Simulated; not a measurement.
**CaAlSiH: single-point calculation**

The run: single-point calculation of CaAlSiH (P3m1, 4 atoms in the cell). Method and program: DFT, r2SCAN, PAW with the program's default frozen-core files, scalar-relativistic; levels at fixed fractional wave vectors of a strained or displaced cell, no spin polarisation.

The structure derives from a Materials Project entry. It belongs to a series of runs on one base structure; here: film at in-plane strain +0.005. Figures and captions count atoms from 1; the log counts them from 0 in places.

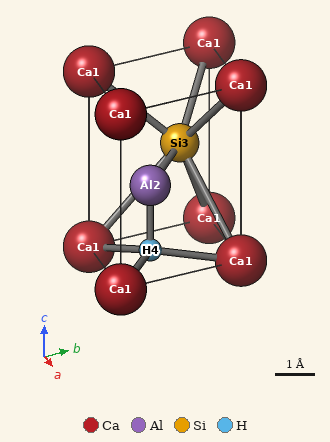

The structure as given in the input (ball-and-stick view of the cell of the calculation, seen slightly off an axis; atoms are numbered from 1 in the order of the input).

**Key numbers**

| quantity | value |
| --- | --- |
| outcome | converged |
| space group (tolerance 0.01 Å) | P3m1 (156) |
| electrons treated | 18 |
| free energy | −3018.9665 eV |
| Fermi energy | 6.725 eV |
| gap on the k-point mesh | 0.61 eV |
| pressure | −0.57 GPa |
| largest force (length of the vector) | 0.001 eV/Å |
| hardware | 1 thread of Arm Neoverse V1, 24 GiB of memory available, shared host |
| wall time | 11 s |
| peak memory | 0.48 GiB |

**Input**
```yaml
crystal:
  lattice:
    - [4.14655415005, 0.0, 0.0]
    - [-2.07327707503, 3.59102123211, 0.0]
    - [0.0, 0.0, 4.70723609867]
  atoms:
    - { symbol: Ca, position: [0.0, 0.0, 0.998581567799] }
    - { symbol: Al, position: [0.666666666667, 0.333333333333, 0.456559111001] }
    - { symbol: Si, position: [0.333333333333, 0.666666666667, 0.563290051244] }
    - { symbol: H, position: [0.666666666667, 0.333333333333, 0.088269269958] }
kpoints:
  mp_grid: { grid: [6, 6, 4] }
scf:
  occupations: { method: fixed }
  convergence: { dr2_threshold: 1.0e-10 }
hamiltonian:
  xc: r2scan
  pseudopotentials: { kind: paw }
output:
  forces: true
  stress: true
  eigenstates:
    kpoints:
      - [0.0, 0.0, 0.0]
      - [0.5, -0.5, 0.0]
      - [0.0, 0.5, 0.0]
      - [0.5, 0.0, 0.0]
      - [-0.666666667, 0.333333333, 0.0]
      - [0.0, 0.0, 0.5]
      - [-0.5, 0.0, -0.5]
      - [-0.5, 0.5, 0.5]
      - [0.0, -0.5, 0.5]
  eigenvalues: true
```

Launch command:
```bash
dft run input.yaml --threads 1 --pin off --max-ram 3072MiB --backend cpu --events-out ev --progress --plain --runs-dir out
```

**Output**
```
Engine: dft, aarch64-unknown-linux-gnu
Pseudopotentials: kind: paw
Pseudopotential: Ca, paw, valence charge 10, recommended cutoff 500 eV (meta_gga), Ca.paw
Pseudopotential: Al, paw, valence charge 3, recommended cutoff 500 eV (meta_gga), Al.paw
Pseudopotential: Si, paw, valence charge 4, recommended cutoff 500 eV (meta_gga), Si.paw
Pseudopotential: H, paw, valence charge 1, recommended cutoff 500 eV (meta_gga), H.paw
Functional definition: r2SCAN
  parameter k0 = 0.174
  parameter k1 = 0.065
  parameter a1 = 4.9479
  exchange = r2scan_x(k0 = k0, k1 = k1, a1 = a1)
  correlation = r2scan_c
Crystal: 4 atoms, lattice volume = 70.092 Å³
Basis set: ecut = 500 eV, 1811 PW (Γ), exchange–correlation on 128×128×144 points (64 copies of the dense FFT grid, shifted against one another)
Bands: 13, of which v1, the nominal top of the filled ones, is band 9 counted from 1 (8 counted from 0)
Symmetry: 6 space group operations
Space group: P3m1 (ITA 156), of the structure as read, at distance tolerance 4.1e-5 Å
k-points: 24 of 144 (time reversal used)
Non-local potential: Ca, projectors of the file, l = 0: 3, l = 1: 2, l = 2: 2
Non-local potential: Al, projectors of the file, l = 0: 2, l = 1: 2, l = 2: 1
Non-local potential: Si, projectors of the file, l = 0: 2, l = 1: 2, l = 2: 2
Non-local potential: H, projectors of the file, l = 0: 2, l = 1: 1
PAW form: soft (Blöchl's): semilocal exchange-correlation on the pseudo side does not see the compensation charge
PAW frozen core: Ca, regenerated for the run's functional (the file was generated under x = pbe(κ = 0.804, μ = 0.2195149727645171), c = pbe(β = 0.06672455060314922))
PAW frozen core: Al, regenerated for the run's functional (the file was generated under x = pbe(κ = 0.804, μ = 0.2195149727645171), c = pbe(β = 0.06672455060314922))
PAW frozen core: Si, regenerated for the run's functional (the file was generated under x = pbe(κ = 0.804, μ = 0.2195149727645171), c = pbe(β = 0.06672455060314922))
PAW one-centre angular grid: Ca, 302 points (default); XC on 160 Gauss nodes
PAW one-centre angular grid: Al, 302 points (default); XC on 160 Gauss nodes
PAW one-centre angular grid: Si, 302 points (default); XC on 160 Gauss nodes
PAW one-centre angular grid: H, 302 points (default); XC on 160 Gauss nodes
Initial density: superposition of atomic densities (neutral atoms: chi_scale 0, normalization atom), corrected by the library's trained network
Initial wavefunctions: pseudopotential atomic-orbital guess
Functional: x = r2scan, c = r2scan; τ floored in thin density (d = 2e-4 eV/Å³)
SCF iter   1: F=—  HF=-3018.911163 eV  |F-HF|=—  |Δ(HF+E_count)|=         —  Δρ=5.37e-3  dr2=2.20e-2  dr2_τ=1.57e-2  ethr=1.77e-3  ⟨swp⟩=4.9  Hψ=1739  notcnv=0  defer=30
preconditioner: auto → none  [insulator: Δε(μ)=0.592 eV  Ē_g=7.367 eV  n_scr=8 (ndim 8)  ℏωp=14.0 eV  f_vac=0.000  ε∞_Penn≈4.6]
SCF iter   2: F=—  HF=-3018.965791 eV  |F-HF|=—  |Δ(HF+E_count)|=   5.46e-2  Δρ=2.26e-3  dr2=3.14e-3  dr2_τ=1.64e-4  ethr=1.22e-4  ⟨swp⟩=3.0  Hψ=791  notcnv=0  defer=48
SCF iter   3: F=—  HF=-3018.966437 eV  |F-HF|=—  |Δ(HF+E_count)|=   6.46e-4  Δρ=5.73e-4  dr2=2.13e-4  dr2_τ=2.73e-5  ethr=1.74e-5  ⟨swp⟩=2.1  Hψ=457  notcnv=0  defer=48
SCF iter   4: F=—  HF=-3018.966504 eV  |F-HF|=—  |Δ(HF+E_count)|=   6.69e-5  Δρ=1.29e-4  dr2=2.19e-5  dr2_τ=5.99e-7  ethr=1.18e-6  ⟨swp⟩=2.4  Hψ=495  notcnv=0  defer=47
SCF iter   5: F=—  HF=-3018.966503 eV  |F-HF|=—  |Δ(HF+E_count)|=   1.27e-6  Δρ=4.11e-5  dr2=1.23e-6  dr2_τ=6.48e-8  ethr=1.22e-7  ⟨swp⟩=2.3  Hψ=450  notcnv=0  defer=37
SCF iter   6: F=—  HF=-3018.966502 eV  |F-HF|=—  |Δ(HF+E_count)|=   1.30e-6  Δρ=1.34e-5  dr2=7.41e-8  dr2_τ=8.62e-9  ethr=6.83e-9  ⟨swp⟩=2.3  Hψ=453  notcnv=0  defer=16
SCF iter   7: F=—  HF=-3018.966502 eV  |F-HF|=—  |Δ(HF+E_count)|=   7.98e-8  Δρ=2.75e-6  dr2=6.95e-9  dr2_τ=2.71e-10  ethr=4.12e-10  ⟨swp⟩=2.0  Hψ=432  notcnv=0  defer=16
SCF iter   8: F=—  HF=-3018.966502 eV  |F-HF|=—  |Δ(HF+E_count)|=   1.38e-9  Δρ=6.88e-7  dr2=2.62e-10  dr2_τ=1.02e-11  ethr=3.86e-11  ⟨swp⟩=2.0  Hψ=432  notcnv=0  defer=16
SCF iter   9: F=-3018.966502 eV  HF=-3018.966502 eV  |F-HF|=1.55e-11  |Δ(HF+E_count)|=  2.94e-10  Δρ=1.67e-7  dr2=1.35e-11  dr2_τ=1.15e-12  ethr=1.00e-12  ⟨swp⟩=8.0  Hψ=2043  notcnv=0
SCF 1 converged in 9 iterations: F = -3018.966502 eV  dr2 = 1.35e-11
  greatest PAW one-centre occupation: 0.994 electrons in one spin orbital (limit 2), on the Ca atom at site 0 (counted from 0), in its partial waves of l = 0
```

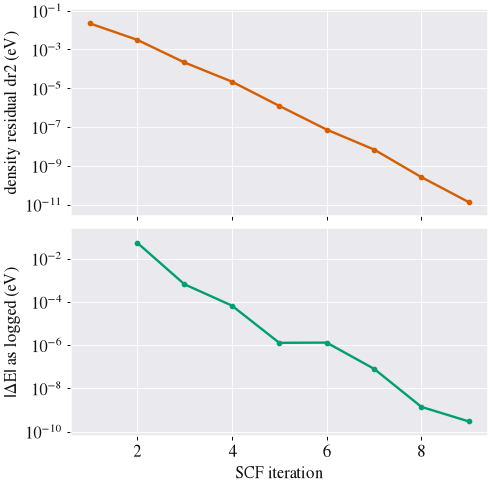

Convergence of the self-consistent field: density residual dr2 and size of the energy change against the SCF iteration. The residual falls at every step.

```
NSCF: frozen V_eff on 9 k-points
SCF converged after 9 iterations
Free energy (F): -3018.966502 eV
Harris-Foulkes:  -3018.966502 eV  (|F-HF|=1.55e-11)
Internal energy: -3018.966502 eV  (E = F + TS)
E sigma→0 (E₀):  -3018.966502 eV
Fermi energy:    6.724615 eV
--- Per-component energies (eV) ---
  E_band       = -147.030167
  E_kinetic    = 354.869326
  E_local      = -828.057473  (includes V_loc(G=0)·N_el)
  E_nonlocal   = 99.558133
  E_hartree    = 283.310445
  E_xc         = -234.263585
  E_vxc        = -287.260643  (∫ρ·V_xc dr)
  E_paw        = -1857.129072  (= ΣΔE_a)
  E_vpaw       = -67.968021  (= ΣTr[D̂ρ^β])
  E_aug_tail   = -0.000438  (compensation charges beyond the density's cutoff)
  E_vtau       = 15.208078  (kinetic-family band-sum trace: ∫τ·v_τ [+ j·A + Jᵃ·Aᵃ] dr)
  E_ewald      = -836.896632
  E_core_change = -0.357206  (= ΣΔE_core)
  E_smearing   = -0.000000  (= −TS)
  E_closure    = 0.000000  (closes the sum)
  Σ components = -3018.966502   (vs F -3018.966502, Δ=0.00e0)
--- Forces (eV/Å), atoms counted from 1 ---
  atom   1  Ca    -0.00000000     0.00000000     0.00065784
  atom   2  Al    -0.00000000     0.00000000    -0.00056313
  atom   3  Si     0.00000000    -0.00000000    -0.00079076
  atom   4  H      0.00000000    -0.00000000     0.00079947
  max |Σ_I F_I| component: 1.03e-4 eV/Å
--- Stress (GPa, compression-positive) ---
       -0.853636       0.000000       0.000000
        0.000000      -0.853636       0.000000
        0.000000       0.000000       0.001352
  P = ⅓ Tr σ = -0.5686 GPa (-5.686 kbar)
--- Band table (eV; the first three rows and the last of 24) ---
  k-point 0: bands = ["-36.2253", "-16.4106", "-16.3091", "-16.3091", "-3.6082", "1.9493", "4.8812", "5.8749", "5.8749", "8.6473", "9.6003", "9.6003", "10.5781"]
  k-point 1: bands = ["-36.2251", "-16.4197", "-16.3086", "-16.3086", "-3.3236", "0.8772", "5.8867", "6.0702", "6.0702", "8.8052", "8.8052", "9.1082", "10.0952"]
  k-point 2: bands = ["-36.2249", "-16.4287", "-16.3080", "-16.3080", "-2.9424", "-0.0206", "6.3142", "6.3142", "6.7246", "8.4338", "8.4338", "9.3493", "9.3493"]
  k-point 23: bands = ["-36.2197", "-16.4104", "-16.3646", "-16.3539", "-0.8355", "0.2276", "2.1042", "3.1086", "4.8765", "8.5730", "10.7619", "11.1650", "11.2909"]
```

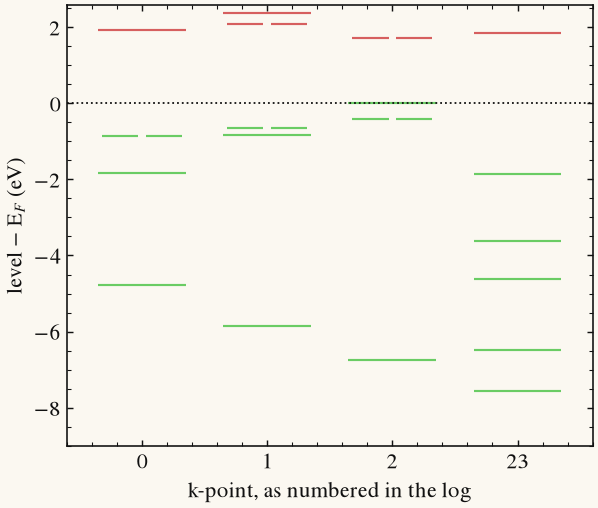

Kohn–Sham levels near the Fermi level (dotted) at the few k-points that the log prints; levels within 0.02 eV of each other stand side by side. Among these points the highest filled and lowest empty levels are 1.71 eV apart; the gap on the full mesh, 0.61 eV, has an edge at a point that isn't printed.
